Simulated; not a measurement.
# Zn3CdS4: vacancy-rich cells, part 3 of 4

This session takes Zn3CdS4 and sets out to take atoms out of a supercell and find what the vacancies cost and do.

DFT PBE, scalar-relativistic, plane waves, PAW. Earlier steps stand in the parts before.

**7. Relaxation without symmetry, coarse mesh**

A cheap relaxation: coarse mesh, no symmetry, loose thresholds.

Contents of input.yaml:

```yaml
crystal:
  lattice:
    - [-5.5631914161, 5.5631914161, 0.0]
    - [0.0, 5.5631914161, -5.5631914161]
    - [-5.5631914161, 0.0, -5.5631914161]
  atoms:
    - { symbol: Zn, position: [0.9982973183, 0.5013863571, 0.0011618062] }
    - { symbol: Zn, position: [0.4930985794, 0.5021679335, 0.0004347731] }
    - { symbol: Zn, position: [0.9954464464, 0.0005118349, 0.5004473634] }
    - { symbol: Zn, position: [0.9952639382, 0.49610449, 0.5077708068] }
    - { symbol: Cd, position: [0.5034444053, 0.4993584771, 0.4988392379] }
    - { symbol: Cd, position: [0.9976801316, 0.9991361705, 0.0042979082] }
    - { symbol: S, position: [0.6356367935, 0.6292484015, 0.1090567634] }
    - { symbol: S, position: [0.1279993548, 0.1358484485, 0.6027168163] }
    - { symbol: S, position: [0.6297505174, 0.1089668469, 0.6335077325] }
    - { symbol: S, position: [0.1339652341, 0.604847848, 0.1290456365] }
    - { symbol: S, position: [0.1059294122, 0.6304250642, 0.6302360083] }
    - { symbol: S, position: [0.6120333987, 0.1252236166, 0.1252070715] }
    - { symbol: S, position: [0.6252780163, 0.634781872, 0.629279413] }
    - { symbol: S, position: [0.1307153576, 0.1265637597, 0.1334515234] }
  symmetry: { detect: false }
basis:
  ecutwfc: 420
kpoints:
  mp_grid: { grid: [2, 2, 2], shift: [0.5, 0.5, 0.5] }
hamiltonian:
  xc: pbe
scf:
  occupations: { method: gaussian, width: 0.1 }
  lower_state_search: "off"
output:
  forces: true
  stress: true
  eigenvalues: true
relax:
  adjacent_minimum: "off"
  f_tol: 0.04
  max_steps: 50
  cell: { stress_tol: 0.3 }
```

Command:

```bash
> dft run input.yaml --threads 4 --pin off --max-ram 9216MiB --backend cpu --events-out ev --progress --plain --runs-dir out
```

Output:

```text
Warning: RAYON_NUM_THREADS=4 ignored (pool sized by the plan → 4); use --threads N
Engine: dft, x86_64-unknown-linux-gnu
Pseudopotentials: kind: paw
Pseudopotential: Zn, paw, valence charge 12, recommended cutoff 420 eV (normal), Zn.paw
Pseudopotential: Cd, paw, valence charge 20, recommended cutoff 420 eV (normal), Cd.paw
Pseudopotential: S, paw, valence charge 6, recommended cutoff 420 eV (normal), S.paw
Functional definition: PBE
  parameter kappa = 0.804
  parameter beta = 0.06672455060314922
  exchange = pbe_x(kappa = kappa, mu = beta*pi^2/3)
  correlation = pbe_c(beta = beta)
Crystal: 14 atoms, lattice volume = 344.352 Å³
Basis set: ecut = 420 eV, 6735 PW (Γ), exchange–correlation on 108×108×108 points (8 copies of the dense FFT grid, shifted against one another)
Bands: 82, of which v1, the nominal top of the filled ones, is band 68 counted from 1 (67 counted from 0)
Symmetry: 1 space group operations
k-points: 4 of 8 (time reversal used)
Non-local potential: Zn, projectors of the file, l = 0: 2, l = 1: 2, l = 2: 3, l = 3: 1
Non-local potential: Cd, projectors of the file, l = 0: 3, l = 1: 2, l = 2: 2, l = 3: 1
Non-local potential: S, projectors of the file, l = 0: 2, l = 1: 2, l = 2: 2
PAW form: soft (Blöchl's): semilocal exchange-correlation on the pseudo side does not see the compensation charge
PAW one-centre angular grid: Zn, 590 points (default); XC on 64 Gauss nodes
PAW one-centre angular grid: Cd, 590 points (default); XC on 64 Gauss nodes
PAW one-centre angular grid: S, 110 points (default); XC on 64 Gauss nodes
Initial density: superposition of atomic densities (neutral atoms: chi_scale 0, normalization atom), corrected by the library's trained network
Initial wavefunctions: pseudopotential atomic-orbital guess
Functional: x = pbe(κ = 0.804, μ = 0.2195149727645171), c = pbe(β = 0.06672455060314922)
SCF iter   1: F=—  HF=-37005.386647 eV  |F-HF|=—  |Δ(HF+E_count)|=         —  Δρ=2.74e-3  dr2=3.34e-2  ethr=1.77e-3  ⟨swp⟩=6.0  Hψ=1215  notcnv=0  defer=14
preconditioner: auto → LDOS  [metal: Δε(μ)=0.057 eV  Ē_g=9.928 eV  σ=0.100 eV  W_gap=0.31  n_scr=64 (ndim 8)  ℏωp=21.9 eV  f_vac=0.064  D(μ)=14.80/eV (n_scr^D=136)  β→1.0]
SCF iter   2: F=—  HF=-37005.388965 eV  |F-HF|=—  |Δ(HF+E_count)|=   2.32e-3  Δρ=1.47e-3  dr2=9.21e-3  ethr=2.46e-5  ⟨swp⟩=2.2  Hψ=621  notcnv=0  defer=17
SCF iter   3: F=—  HF=-37005.387422 eV  |F-HF|=—  |Δ(HF+E_count)|=   1.54e-3  Δρ=5.30e-4  dr2=2.14e-3  ethr=6.77e-6  ⟨swp⟩=2.0  Hψ=538  notcnv=0  defer=17
SCF iter   4: F=—  HF=-37005.387257 eV  |F-HF|=—  |Δ(HF+E_count)|=   1.65e-4  Δρ=2.96e-4  dr2=6.66e-4  ethr=1.58e-6  ⟨swp⟩=2.5  Hψ=554  notcnv=0  defer=17
SCF iter   5: F=—  HF=-37005.387163 eV  |F-HF|=—  |Δ(HF+E_count)|=   9.48e-5  Δρ=1.08e-4  dr2=9.23e-5  ethr=4.90e-7  ⟨swp⟩=3.0  Hψ=598  notcnv=0  defer=17
SCF iter   6: F=—  HF=-37005.387096 eV  |F-HF|=—  |Δ(HF+E_count)|=   6.64e-5  Δρ=5.49e-5  dr2=1.45e-5  ethr=6.79e-8  ⟨swp⟩=2.0  Hψ=471  notcnv=0  defer=17
SCF iter   7: F=—  HF=-37005.387094 eV  |F-HF|=—  |Δ(HF+E_count)|=   1.72e-6  Δρ=1.62e-5  dr2=1.56e-6  ethr=1.07e-8  ⟨swp⟩=2.0  Hψ=474  notcnv=0  defer=17
SCF iter   8: F=—  HF=-37005.387094 eV  |F-HF|=—  |Δ(HF+E_count)|=   9.14e-9  Δρ=8.16e-6  dr2=3.82e-7  ethr=1.15e-9  ⟨swp⟩=3.0  Hψ=631  notcnv=0  defer=17
SCF iter   9: F=-37005.387094 eV  HF=-37005.387094 eV  |F-HF|=3.52e-8  |Δ(HF+E_count)|=   1.05e-8  Δρ=2.87e-6  dr2=6.02e-8  ethr=7.35e-11  ⟨swp⟩=12.5  Hψ=1545  notcnv=0
SCF 1 converged in 9 iterations: F = -37005.387094 eV  dr2 = 6.02e-8
relax step   1: F+E_penalty+E_count = -37005.38709443 eV  Δ(F+E_penalty+E_count) = +0.000e0 eV  max|allowed force component| = 5.392e-1 eV/Å  Δτ_max = 0.0000 Å  P = -1.953 GPa  Ω = 344.352 Å³  (9 SCF iters, dr2 threshold 1.00e-7 eV, accepted)
[... from here on, the SCF cycles and remarks between the steps are left out, and one step in 2 is shown ...]
relax step   2: F+E_penalty+E_count = -37005.66734758 eV  Δ(F+E_penalty+E_count) = -2.803e-1 eV  max|allowed force component| = 3.438e-1 eV/Å  Δτ_max = 0.1466 Å  P = -0.787 GPa  Ω = 330.089 Å³  energy of the carried Pulay correction = +3.511e-3 eV  (8 SCF iters, dr2 threshold 1.40e-6 eV, accepted)
relax step   4: F+E_penalty+E_count = -37006.14217062 eV  Δ(F+E_penalty+E_count) = -2.696e-1 eV  max|allowed force component| = 8.807e-1 eV/Å  Δτ_max = 0.1974 Å  P = +0.606 GPa  Ω = 318.455 Å³  energy of the carried Pulay correction = +6.486e-3 eV  (9 SCF iters, dr2 threshold 1.40e-6 eV, accepted)
relax step   6: F+E_penalty+E_count = -37007.16008913 eV  Δ(F+E_penalty+E_count) = -5.675e-1 eV  max|allowed force component| = 1.235e0 eV/Å  Δτ_max = 0.1969 Å  P = +1.352 GPa  Ω = 315.632 Å³  energy of the carried Pulay correction = +7.225e-3 eV  (10 SCF iters, dr2 threshold 1.40e-6 eV, accepted)
relax step   8: F+E_penalty+E_count = -37007.46543156 eV  Δ(F+E_penalty+E_count) = -3.053e-1 eV  max|allowed force component| = 6.783e-1 eV/Å  Δτ_max = 0.0951 Å  P = +0.118 GPa  Ω = 324.306 Å³  energy of the carried Pulay correction = +4.977e-3 eV  (14 SCF iters, accepted)
relax step  10: F+E_penalty+E_count = -37007.64963387 eV  Δ(F+E_penalty+E_count) = -2.658e-2 eV  max|allowed force component| = 2.804e-1 eV/Å  Δτ_max = 0.1462 Å  P = -0.561 GPa  Ω = 340.583 Å³  energy of the carried Pulay correction = +9.135e-4 eV  (10 SCF iters, dr2 threshold 1.40e-6 eV, accepted)
relax step  12: F+E_penalty+E_count = -37007.71231544 eV  Δ(F+E_penalty+E_count) = -3.673e-2 eV  max|allowed force component| = 1.593e-1 eV/Å  Δτ_max = 0.0787 Å  P = +0.159 GPa  Ω = 334.424 Å³  energy of the carried Pulay correction = +2.428e-3 eV  (10 SCF iters, dr2 threshold 1.40e-6 eV, accepted)
relax step  14: F+E_penalty+E_count = -37007.86221290 eV  Δ(F+E_penalty+E_count) = -1.183e-1 eV  max|allowed force component| = 4.305e-1 eV/Å  Δτ_max = 0.1545 Å  P = +0.071 GPa  Ω = 335.037 Å³  energy of the carried Pulay correction = +2.276e-3 eV  (11 SCF iters, dr2 threshold 1.40e-6 eV, accepted)
relax step  15: F+E_penalty+E_count = -37008.28371539 eV  Δ(F+E_penalty+E_count) = -4.215e-1 eV  max|allowed force component| = 1.097e0 eV/Å  Δτ_max = 0.1955 Å  P = +0.156 GPa  Ω = 335.159 Å³  energy of the carried Pulay correction = +2.246e-3 eV  (9 SCF iters, dr2 threshold 1.40e-6 eV, accepted)
[... 11 lines left out ...]
Step cancelled. What follows is not a result of the run: it is the report of the last solve that finished, which converged after 9 SCF iterations.
Free energy (F): -37008.283715 eV
Harris-Foulkes:  -37008.283714 eV  (|F-HF|=1.58e-6)
Internal energy: -37008.283190 eV  (E = F + TS)
E sigma→0 (E₀):  -37008.283453 eV
Entropy (-TS):   -0.000525 eV (-0.038 meV/atom)
Fermi energy:    5.213069 eV
--- Per-component energies (eV) ---
  E_band       = -1193.830564
  E_kinetic    = 2380.863540
  E_local      = -18821.581496  (includes V_loc(G=0)·N_el)
  E_nonlocal   = 2752.840846
  E_hartree    = 8273.705415
  E_xc         = -1674.556021
  E_vxc        = -1344.322499  (∫ρ·V_xc dr)
  E_paw        = -20281.339877  (= ΣΔE_a)
  E_vpaw       = -2709.031717  (= ΣTr[D̂ρ^β])
  E_aug_tail   = -0.001399  (compensation charges beyond the density's cutoff)
  E_ewald      = -9638.214199
  E_smearing   = -0.000525  (= −TS)
  E_closure    = -0.000000  (closes the sum)
  Σ components = -37008.283715   (vs F -37008.283715, Δ=0.00e0)
--- Forces (eV/Å), atoms counted from 1 ---
  atom   1  Zn    -0.03879976     0.45162039    -0.01120425
  atom   2  Zn     0.25513543    -0.18647419     0.37539034
  atom   3  Zn    -0.28691745    -0.14490971    -0.40430703
  atom   4  Zn    -0.02477530    -0.31381513    -0.00695099
  atom   5  Cd    -0.26263308    -0.07784414    -0.23227865
  atom   6  Cd     0.18688705    -0.09799733     0.13695354
  atom   7  S     -1.09733694    -0.02144504     0.67909740
  atom   8  S      0.04199763     0.05737866     0.03966207
  atom   9  S      0.26065858     0.06945328     0.22775983
  atom  10  S     -0.00101230     0.08229518    -0.01627426
  atom  11  S      0.05624755     0.05760661     0.04245027
  atom  12  S     -0.19037187    -0.01404273    -0.14339660
  atom  13  S      0.01028334     0.06794688    -0.03564687
  atom  14  S      1.09067600     0.07049491    -0.65129737
  max |Σ_I F_I| component: 2.68e-4 eV/Å
--- Stress (GPa, compression-positive) ---
       -0.013991       0.010572       0.517942
        0.010571      -0.040033       0.074025
        0.517942       0.074025       0.404491
  P = ⅓ Tr σ = 0.1168 GPa (1.168 kbar)
--- Band table (eV) ---
[... 4 lines left out ...]
End of that report.
Error: SIGTERM received: cancelled by the caller after 7 completed SCF iterations
```

It took 1.9 min on 4 threads of AMD EPYC 7R43 (Zen 3), shared host.

Relaxation path:

```
step  energy from step 1 (eV/cell)  largest force component (eV/Å)  pressure (GPa)  volume (Å³)
   1                        0.0000                          0.5392           -1.95       344.35
   2                       -0.2803                          0.3438           -0.79       330.09
   3                       -0.4855                          0.4250            0.20       321.53
   4                       -0.7551                          0.8807            0.61       318.46
   5                       -1.2055                          1.4661            0.85       316.91
   6                       -1.7730                          1.2349            1.35       315.63
  7x                       -1.7338                          3.0125            2.29       320.34
   8                       -2.0783                          0.6783            0.12       324.31
   9                       -2.2360                          0.2019           -0.04       329.91
  10                       -2.2625                          0.2804           -0.56       340.58
  11                       -2.2885                          0.2407           -0.04       335.39
  12                       -2.3252                          0.1593            0.16       334.42
  13                       -2.3568                          0.1925            0.14       335.56
  14                       -2.4751                          0.4305            0.07       335.04
  15                       -2.8966                          1.0973            0.16       335.16
```

Step 1 is the start. 1 step was tried and not accepted (marked x). The run was stopped at its time limit after 15 steps, before it met its thresholds.

| input's cell | before | last step | change |
| --- | --- | --- | --- |
| a (Å) | 7.868 | 7.889 | +0.3 % |
| b (Å) | 7.868 | 7.800 | -0.9 % |
| c (Å) | 7.868 | 7.806 | -0.8 % |
| α (°) | 60.00 | 60.36 | +0.36° |
| β (°) | 60.00 | 59.87 | -0.13° |
| γ (°) | 60.00 | 58.11 | -1.89° |
| volume (Å³/atom) | 24.60 | 23.94 | -2.7 % |

The atom that moved most is S9, by 0.95 Å, apart from the change of the cell.

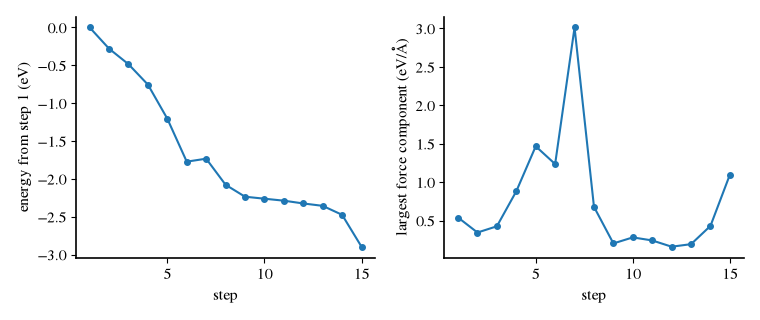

Energy and largest force along the relaxation.

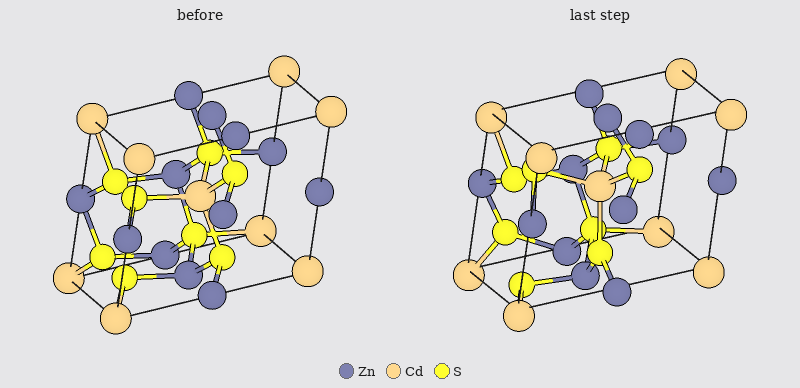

Before and after, at one scale, seen slightly off an axis. One cell is drawn; atoms on the faces stand again on the opposite ones.

[end of part 3 of 4]
